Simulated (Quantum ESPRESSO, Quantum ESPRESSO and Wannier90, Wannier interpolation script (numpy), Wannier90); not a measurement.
# Berry curvature and Hall response of MnPt

Aim: the intrinsic anomalous Hall and Nernst conductivities of MnPt, and how far they are converged.

Method: PBE, plane waves, spinors with spin–orbit coupling; Wannier interpolation, in Quantum ESPRESSO and Wannier90.

**1. Starting point**

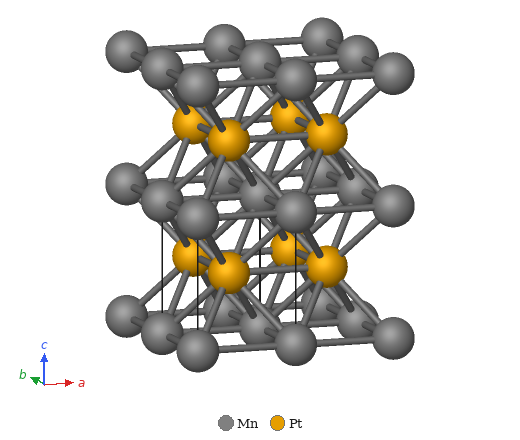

The cell as given, slightly off an axis (manganese grey, platinum orange). 2×2×2 cells are drawn. Some periodic images of atoms are drawn too.

The cell is taken from the Crystallography Open Database. 

**2. SCF on spinors**

Without spin–orbit coupling the anomalous Hall conductivity of a collinear magnet vanishes, so the run uses two-component states. It also sets the energy scale for the windows of the Wannier step. With the coupling on, the direction of the moments lowers the symmetry and decides which components may be finite.

Starting order: parallel moments, majority spin along (1.00, 0.00, 0.00).

The input, scf.in:

```
&control
  calculation = 'scf', prefix = 'w', outdir = './tmp', pseudo_dir = './pseudo'
/
&system
  ibrav = 0, nat = 2, ntyp = 2
  ecutwfc = 82
  occupations = 'smearing', smearing = 'fd', degauss = 0.003675
  nbnd = 55
  noncolin = .true., lspinorb = .true.
  starting_magnetization(1) = 0.350, angle1(1) = 90.0000, angle2(1) = 0.0000
/
&electrons
  conv_thr = 1e-09, mixing_beta = 0.4, mixing_mode = 'plain', electron_maxstep = 100
/
CELL_PARAMETERS angstrom
 2.83000000 0.00000000 0.00000000
 0.00000000 2.83000000 0.00000000
 0.00000000 0.00000000 3.66000000
ATOMIC_SPECIES
 Mn 1.0 Mn.upf
 Pt 1.0 Pt.upf
ATOMIC_POSITIONS crystal
 Mn 0.00000000 0.00000000 0.00000000
 Pt 0.50000000 0.50000000 0.50000000
K_POINTS automatic
 7 7 6 0 0 0
```

Launch:

```console
OMP_NUM_THREADS=1 mpirun -n 4 pw.x -nk 4 -in scf.in > scf.out
```

Log:

```text
[excerpt: banner, timings and solver notes left out]
Program PWSCF v.7.5 starts
     bravais-lattice index     =            0
     lattice parameter (alat)  =       5.3479  a.u.
     unit-cell volume          =     197.8111 (a.u.)^3
     number of atoms/cell      =            2
     number of atomic types    =            2
     number of electrons       =        33.00
     number of Kohn-Sham states=           55
     kinetic-energy cutoff     =      82.0000  Ry
     charge density cutoff     =     328.0000  Ry
     scf convergence threshold =      1.0E-09
     mixing beta               =       0.4000
     number of iterations used =            8  plain     mixing
     Exchange-correlation= PBE
                           (   1   4   3   4   0   0   0)
     Noncollinear calculation with spin-orbit
     celldm(1)=   5.347925  celldm(2)=   0.000000  celldm(3)=   0.000000
     celldm(4)=   0.000000  celldm(5)=   0.000000  celldm(6)=   0.000000
     crystal axes: (cart. coord. in units of alat)
               a(1) = (   1.000000   0.000000   0.000000 )
               a(2) = (   0.000000   1.000000   0.000000 )
               a(3) = (   0.000000   0.000000   1.293286 )
     reciprocal axes: (cart. coord. in units 2 pi/alat)
               b(1) = (  1.000000  0.000000  0.000000 )
               b(2) = (  0.000000  1.000000  0.000000 )
               b(3) = (  0.000000  0.000000  0.773224 )
     PseudoPot. # 1 for Mn read from file:
     ./pseudo/Mn.upf
     Pseudo is Norm-conserving + core correction, Zval = 15.0
     Generated using ONCVPSP code by D. R. Hamann
     PseudoPot. # 2 for Pt read from file:
     ./pseudo/Pt.upf
     Pseudo is Norm-conserving + core correction, Zval = 18.0
     Generated using ONCVPSP code by D. R. Hamann
     atomic species   valence    mass     pseudopotential
     Mn               15.00     1.00000     Mn( 1.00)
     Pt               18.00     1.00000     Pt( 1.00)
      8 Sym. Ops., with inversion, found
   Cartesian axes
     site n.     atom                  positions (alat units)
         1        Mn     tau(   1) = (   0.0000000   0.0000000   0.0000000  )
         2        Pt     tau(   2) = (   0.5000000   0.5000000   0.6466431  )
     number of k points=    64  Fermi-Dirac smearing, width (Ry)=  0.0037
                       cart. coord. in units 2pi/alat
        k(    1) = (   0.0000000   0.0000000   0.0000000), wk =   0.0034014
        k(    2) = (   0.0000000   0.0000000   0.1288707), wk =   0.0068027
[... cut ...]
    16.3144  16.7163  17.0337  17.9362  18.0088  18.6044  18.8029  19.2705
    20.1370  20.5674  21.0502  21.6020  22.3678  22.4878  22.9128  24.3766
    27.3139  28.1130  29.2474  30.0274  30.4606  31.0633  31.7202  32.8258
    33.6395  34.2898  35.1713  35.5088  39.0295  39.3598  39.5143
          k = 0.4286 0.2857-0.2577 (  2485 PWs)   bands (ev):
   -78.8007 -78.5597 -61.3357 -57.4795 -44.0297 -43.9432 -30.7256 -30.3985
   -29.8117 -29.1610 -29.1332 -29.0433 -28.8765 -26.4713 -26.1229 -25.7200
    13.9854  14.3626  14.6273  14.7405  14.9554  15.5324  15.6653  15.8531
    16.1296  16.5798  16.9526  17.6340  17.7167  18.4186  18.6352  19.0662
    19.6769  20.7263  21.4258  21.5194  22.3938  23.4941  24.0243  25.1176
    25.3790  26.2457  27.9903  29.0094  29.7761  30.7466  31.9080  32.8945
    33.2400  33.7539  35.3956  35.8800  39.0502  39.5397  40.7166
          k = 0.4286 0.2857 0.3866 (  2482 PWs)   bands (ev):
   -78.8006 -78.5597 -61.3357 -57.4794 -44.0299 -43.9435 -30.7262 -30.3985
   -29.8126 -29.1625 -29.1332 -29.0434 -28.8781 -26.4719 -26.1228 -25.7207
    14.0905  14.4646  14.6451  14.7794  15.1736  15.4154  15.7033  16.1657
    16.3211  16.5923  17.4258  17.4889  17.7947  18.3306  18.5285  18.6343
    18.9143  20.5883  21.5025  22.3191  22.4501  23.1685  24.3083  24.7796
    25.6070  26.4164  26.7879  28.0487  30.4908  31.4710  31.6750  32.0874
    32.8256  33.8737  34.4257  34.8005  40.7789  41.2313  41.9470
     the Fermi energy is    19.5356 ev
!    total energy              =    -479.48746738 Ry
     estimated scf accuracy    <          9.9E-10 Ry
     smearing contrib. (-TS)   =      -0.00087294 Ry
     internal energy E=F+TS    =    -479.48659444 Ry
     The total energy is F=E-TS. E is the sum of the following terms:
     one-electron contribution =    -146.32988986 Ry
     hartree contribution      =      92.79679532 Ry
     xc contribution           =     -84.43868704 Ry
     ewald contribution        =    -341.51481285 Ry
     total magnetization       =     4.28    -0.00     0.00 Bohr mag/cell
     absolute magnetization    =     4.36 Bohr mag/cell
     convergence has been achieved in  11 iterations
     XML data file, charge density, pseudopotentials, collected wavefunctions
     Called by init_run:
     Called by electrons:
     Called by c_bands:
     Called by *egterg:
     Called by h_psi:
                                        0.00s GPU  (     690 calls)
     General routines
     Parallel routines
=------------------------------------------------------------------------------=
   JOB DONE.
=------------------------------------------------------------------------------=
=------------------------------------------------------------------------------=
   JOB DONE.
=------------------------------------------------------------------------------=
```

Wall time 53 s (4 MPI ranks of Intel Xeon Platinum 8488C (Sapphire Rapids), shared host); 3.5 min of CPU time.

Read from the output:

```
Fermi energy           : 19.54 eV
magnetization          : 4.28, 0, 0 μB
absolute magnetization : 4.36 μB
```

Spin moment in the sphere by atom:

```csv
atom,x (μB),y (μB),z (μB),size
Mn1,3.82,0.00,0.00,3.82
Pt2,0.37,0.00,0.00,0.37
```

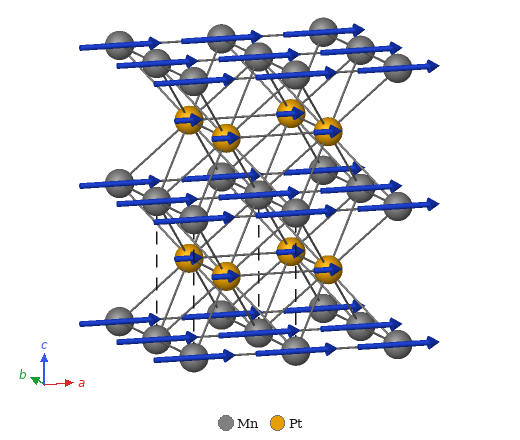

Spin moment in the sphere as arrows, the longest 3.82 μB. Each arrow also spans its atom, so small moments look longer than they are. 2×2×2 cells are drawn. Some periodic images of atoms are drawn too.

The run ends ferromagnetic, in the typed pattern.

**3. States along a path**

A path that lies mostly off the mesh serves as the test of the interpolation.

The input, bands.in:

```
&control
  calculation = 'bands', prefix = 'w', outdir = './tmp', pseudo_dir = './pseudo', verbosity = 'low'
/
&system
  ibrav = 0, nat = 2, ntyp = 2
  ecutwfc = 82
  occupations = 'smearing', smearing = 'fd', degauss = 0.003675
  nbnd = 55
  noncolin = .true., lspinorb = .true.
  starting_magnetization(1) = 0.350, angle1(1) = 90.0000, angle2(1) = 0.0000
/
&electrons
  conv_thr = 1e-09, mixing_beta = 0.4, mixing_mode = 'plain', electron_maxstep = 100, diago_full_acc = .true.
/
CELL_PARAMETERS angstrom
 2.83000000 0.00000000 0.00000000
 0.00000000 2.83000000 0.00000000
 0.00000000 0.00000000 3.66000000
ATOMIC_SPECIES
 Mn 1.0 Mn.upf
 Pt 1.0 Pt.upf
ATOMIC_POSITIONS crystal
 Mn 0.00000000 0.00000000 0.00000000
 Pt 0.50000000 0.50000000 0.50000000
K_POINTS crystal_b
6
 0.00000000 0.00000000 0.00000000 10
 0.00000000 0.50000000 0.00000000 10
 0.50000000 0.50000000 0.00000000 10
 0.00000000 0.00000000 0.00000000 10
 0.00000000 0.00000000 0.50000000 10
 0.00000000 0.50000000 0.50000000 10
```

Launch:

```console
OMP_NUM_THREADS=1 mpirun -n 4 pw.x -nk 4 -in bands.in > bands.out
```

Log:

```text
[excerpt: banner, timings and solver notes left out]
[banner, memory and clock lines left out]
     bravais-lattice index     =            0
     lattice parameter (alat)  =       5.3479  a.u.
     unit-cell volume          =     197.8111 (a.u.)^3
     number of atoms/cell      =            2
     number of atomic types    =            2
     number of electrons       =        33.00
     number of Kohn-Sham states=           55
     kinetic-energy cutoff     =      82.0000  Ry
     charge density cutoff     =     328.0000  Ry
     Exchange-correlation= PBE
[...]
-78.8053 -78.5644 -61.3408 -57.4852 -44.0166 -43.9276 -30.7704 -30.2962
   -29.8426 -29.2172 -29.0263 -28.9360 -28.8756 -26.4835 -26.0143 -25.7475
    13.1619  13.2925  13.7599  13.8937  15.7700  16.0412  16.0939  16.6669
    16.9542  17.2687  17.3803  18.4519  18.4814  18.8228  19.0657  19.1701
    19.2643  19.3977  19.6175  20.4537  20.7209  22.1439  22.3018  22.5175
    23.8841  25.5357  26.3049  27.7893  34.7888  34.8860  34.9423  35.0560
    36.9110  38.0196  38.9334  39.0487  39.7656  40.1345  41.7844
     XML data file, pseudopotentials, collected wavefunctions
                                        0.00s GPU  (     495 calls)
                                        0.00s GPU  (     495 calls)
```

Elapsed: 27 s, on 4 MPI ranks.

**4. Non-self-consistent run**

This interface needs every point of a uniform mesh, without symmetry, and many empty states for the outer window.

The input, nscf.in:

```
&control
  calculation = 'nscf', prefix = 'w', outdir = './tmp', pseudo_dir = './pseudo', verbosity = 'low'
/
&system
  ibrav = 0, nat = 2, ntyp = 2
  ecutwfc = 82
  occupations = 'smearing', smearing = 'fd', degauss = 0.003675
  nbnd = 90
  noncolin = .true., lspinorb = .true.
  starting_magnetization(1) = 0.350, angle1(1) = 90.0000, angle2(1) = 0.0000
  nosym = .true., noinv = .true.
/
&electrons
  conv_thr = 1e-09, mixing_beta = 0.4, mixing_mode = 'plain', electron_maxstep = 100, diago_full_acc = .true.
/
CELL_PARAMETERS angstrom
 2.83000000 0.00000000 0.00000000
 0.00000000 2.83000000 0.00000000
 0.00000000 0.00000000 3.66000000
ATOMIC_SPECIES
 Mn 1.0 Mn.upf
 Pt 1.0 Pt.upf
ATOMIC_POSITIONS crystal
 Mn 0.00000000 0.00000000 0.00000000
 Pt 0.50000000 0.50000000 0.50000000
K_POINTS crystal
100
 0.0000000000 0.0000000000 0.0000000000 0.01000000
 0.0000000000 0.0000000000 0.2500000000 0.01000000
 0.0000000000 0.0000000000 0.5000000000 0.01000000
 ... (the rest of the uniform mesh)
```

Launch:

```console
OMP_NUM_THREADS=1 mpirun -n 4 pw.x -nk 4 -in nscf.in > nscf.out
```

Log:

```text
[excerpt: banner, timings and solver notes left out]
[banner, memory and clock lines left out]
     bravais-lattice index     =            0
     lattice parameter (alat)  =       5.3479  a.u.
     unit-cell volume          =     197.8111 (a.u.)^3
     number of atoms/cell      =            2
     number of atomic types    =            2
     number of electrons       =        33.00
     number of Kohn-Sham states=           90
     kinetic-energy cutoff     =      82.0000  Ry
     charge density cutoff     =     328.0000  Ry
[...]
new r_m :   0.3953 (alat units)  2.1138 (a.u.) for type    2
     The potential is recalculated from file :
     ./tmp/w.save/charge-density
     Starting wfcs are   40 randomized atomic wfcs +   50 random wfcs
     Band Structure Calculation
     End of band structure calculation
     Number of k-points >= 100: set verbosity='high' to print the bands.
     the Fermi energy is    19.5314 ev
     (compare with:    19.5356 eV, computed in scf)
     XML data file, pseudopotentials, collected wavefunctions
                                        0.00s GPU  (     879 calls)
                                        0.00s GPU  (     879 calls)
```

Run time: 1.8 min. Hardware: 4 MPI ranks; 7 min of CPU time.

**5. The interface to Wannier90**

Overlaps between neighbouring points give spreads and the position operator; the spin matrices serve the spin current.

The input, pw2wan.in:

```
&inputpp
  outdir = './tmp', prefix = 'w', seedname = 'w'
  write_mmn = .true., write_amn = .true., write_spn = .true., spn_formatted = .true.
/
```

Launch:

```console
OMP_NUM_THREADS=1 mpirun -n 4 pw2wannier90.x -in pw2wan.in > pw2wannier90.out
```

Log:

```text
[excerpt: banner, timings and solver notes left out]
[banner, memory and clock lines left out]
     Reading nscf_save data
     ./tmp/w.save/
     IMPORTANT: XC functional enforced from input :
     Exchange-correlation= PBE
                           (   1   4   3   4   0   0   0)
     Any further DFT definition will be discarded
     Please, verify this is what you really want
     Reading collected, re-writing distributed wavefunctions
      Spin CASE ( non-collinear )
  Wannier mode is: standalone
  -----------------
  *** Reading nnkp
  -----------------
[...]
0.000000    0.000000    0.000000  1  1  1    1.000000
[... cut ...]
  *** Compute  A projections
  Number of local k points =      100
  AMN calculated
  ---------------
  *** Compute  M
  ---------------
  Number of local k points =      100
  MMN calculated
  ------------------
  *** Compute  Spin
  ------------------
  Number of local k points =      100
  SPIN calculated
  *** Orbital terms are not computed
  *** SHC terms are not computed
  ----------------
  *** Write bands
  ----------------
  *** Plot info is not printed
  *** Parity info is not printed
  ------------
  *** Stop pp
  ------------
     Internal routines:
     Internal routines:
```

Run time: 24 s. Hardware: 4 MPI ranks.

**6. Wannier90**

The subspace is chosen for smoothness across the zone with the frozen states kept; with no localisation steps the functions are the projections of the trial orbitals on that subspace.

The input, w.win:

```
num_wann = 36
num_bands = 74
exclude_bands = 1-16
dis_win_max = 63.24
dis_froz_max = 22.54
dis_num_iter = 100
dis_conv_tol = 1e-7
dis_mix_ratio = 0.8
num_iter = 0
conv_tol = 1e-6
conv_window = 4
num_print_cycles = 50
guiding_centres = true
spinors = true
spn_formatted = true
write_u_matrices = true
begin projections
f=0.000000,0.000000,0.000000:s;p;d
f=0.500000,0.500000,0.500000:s;p;d
end projections
begin unit_cell_cart
ang
 2.83000000 0.00000000 0.00000000
 0.00000000 2.83000000 0.00000000
 0.00000000 0.00000000 3.66000000
end unit_cell_cart
begin atoms_frac
Mn 0.00000000 0.00000000 0.00000000
Pt 0.50000000 0.50000000 0.50000000
end atoms_frac
mp_grid = 5 5 4
begin kpoints
 0.0000000000 0.0000000000 0.0000000000
 0.0000000000 0.0000000000 0.2500000000
 0.0000000000 0.0000000000 0.5000000000
 ... (the rest of the uniform mesh)
end kpoints
```

Launch:

```console
OMP_NUM_THREADS=1 mpirun -n 4 wannier90.x w > wannier90.out
```

Log:

```text
[excerpt: banners, tables of k-points and intermediate centres left out]
                                    SYSTEM
                                    ------
                              Lattice Vectors (Ang)
                    a_1     2.830000   0.000000   0.000000
                    a_2     0.000000   2.830000   0.000000
                    a_3     0.000000   0.000000   3.660000
                   Unit Cell Volume:      29.31257  (Ang^3)
                        Reciprocal-Space Vectors (Ang^-1)
                    b_1     2.220207   0.000000   0.000000
                    b_2     0.000000   2.220207   0.000000
                    b_3     0.000000   0.000000   1.716717
 *----------------------------------------------------------------------------*
 |   Site       Fractional Coordinate          Cartesian Coordinate (Ang)     |
 +----------------------------------------------------------------------------+
 | mn   1   0.00000   0.00000   0.00000   |    0.00000   0.00000   0.00000    |
 | pt   1   0.50000   0.50000   0.50000   |    1.41500   1.41500   1.83000    |
 *----------------------------------------------------------------------------*
                                ------------
                                K-POINT GRID
                                ------------
             Grid size =  5 x  5 x  4      Total points =  100
 *---------------------------------- MAIN ------------------------------------*
 |  Number of Wannier Functions               :                36             |
 |  Number of Objective Wannier Functions     :                36             |
 |  Number of input Bloch states              :                74             |
[... cut ...]
  WF centre and spread    4  (  0.000000,  0.000000,  0.000000 )     1.77280624
  WF centre and spread    5  ( -0.000000,  0.000000, -0.000000 )     1.69550450
  WF centre and spread    6  ( -0.000000, -0.000000, -0.000000 )     1.69550450
  WF centre and spread    7  ( -0.000000, -0.000000, -0.000000 )     1.69566024
  WF centre and spread    8  (  0.000000,  0.000000, -0.000000 )     1.69566024
  WF centre and spread    9  ( -0.000000, -0.000000,  0.000000 )     0.61945865
  WF centre and spread   10  ( -0.000000, -0.000000,  0.000000 )     0.61945865
  WF centre and spread   11  (  0.000000, -0.000000, -0.000000 )     0.59308200
  WF centre and spread   12  (  0.000000, -0.000000, -0.000000 )     0.59308200
  WF centre and spread   13  (  0.000000,  0.000000, -0.000000 )     0.59325790
  WF centre and spread   14  (  0.000000,  0.000000,  0.000000 )     0.59325790
  WF centre and spread   15  (  0.000000, -0.000000,  0.000000 )     0.60163960
  WF centre and spread   16  ( -0.000000,  0.000000,  0.000000 )     0.60163960
  WF centre and spread   17  ( -0.000000,  0.000000, -0.000000 )     0.60186255
  WF centre and spread   18  (  0.000000, -0.000000, -0.000000 )     0.60186255
  WF centre and spread   19  (  1.415000,  1.415000,  1.830000 )     1.89993004
  WF centre and spread   20  (  1.415000,  1.415000,  1.830000 )     1.89993004
  WF centre and spread   21  (  1.415000,  1.415000,  1.830000 )     2.07991142
  WF centre and spread   22  (  1.415000,  1.415000,  1.830000 )     2.07991142
  WF centre and spread   23  (  1.415000,  1.415000,  1.830000 )     1.96703588
  WF centre and spread   24  (  1.415000,  1.415000,  1.830000 )     1.96703588
  WF centre and spread   25  (  1.415000,  1.415000,  1.830000 )     1.96693217
  WF centre and spread   26  (  1.415000,  1.415000,  1.830000 )     1.96693217
  WF centre and spread   27  (  1.415000,  1.415000,  1.830000 )     0.85952228
  WF centre and spread   28  (  1.415000,  1.415000,  1.830000 )     0.85952228
  WF centre and spread   29  (  1.415000,  1.415000,  1.830000 )     0.83495648
  WF centre and spread   30  (  1.415000,  1.415000,  1.830000 )     0.83495648
  WF centre and spread   31  (  1.415000,  1.415000,  1.830000 )     0.83499667
  WF centre and spread   32  (  1.415000,  1.415000,  1.830000 )     0.83499667
  WF centre and spread   33  (  1.415000,  1.415000,  1.830000 )     0.82093597
  WF centre and spread   34  (  1.415000,  1.415000,  1.830000 )     0.82093597
  WF centre and spread   35  (  1.415000,  1.415000,  1.830000 )     0.85361415
  WF centre and spread   36  (  1.415000,  1.415000,  1.830000 )     0.85361415
  Sum of centres and spreads ( 25.470000, 25.470000, 32.940000 )    43.95097235
         Spreads (Ang^2)       Omega I      =    25.033987536
        ================       Omega D      =     0.000298936
                               Omega OD     =    18.916685879
    Final Spread (Ang^2)       Omega Total  =    43.950972351
 Writing checkpoint file w.chk... done
 *---------------------------------------------------------------------------*
 |                               PLOTTING                                    |
 *---------------------------------------------------------------------------*
 *===========================================================================*
 *===========================================================================*
 All done: wannier90 exiting
```

Hardware: 4 MPI ranks.

Numbers from this step:

```
gauge-invariant spread : 25.03 Å²
diagonal spread        : 2.99e-4 Å²
off-diagonal spread    : 18.92 Å²
total spread           : 43.95 Å²
```

(Continued in part 2 of 3.)

[Logs and program files are shortened in this print: banners, set-up blocks, solver, clock and traceback lines can be left out without a mark of their own.]

[Logs are printed without paths, hosts, clocks, repeated set-up lines and the standing remarks that a program may print on its own settings, such as how far it seeks lower states.]

[Hosts, paths, dates, database ids (printed as entryN), source tags and the programs' standing remarks are cut or masked in the printed files.]

[Where a cell is said to come from a database of computed structures, the database is the Materials Project.]

[Lattice constants of own cells that a recipe calls measured were typed without a cited source.]
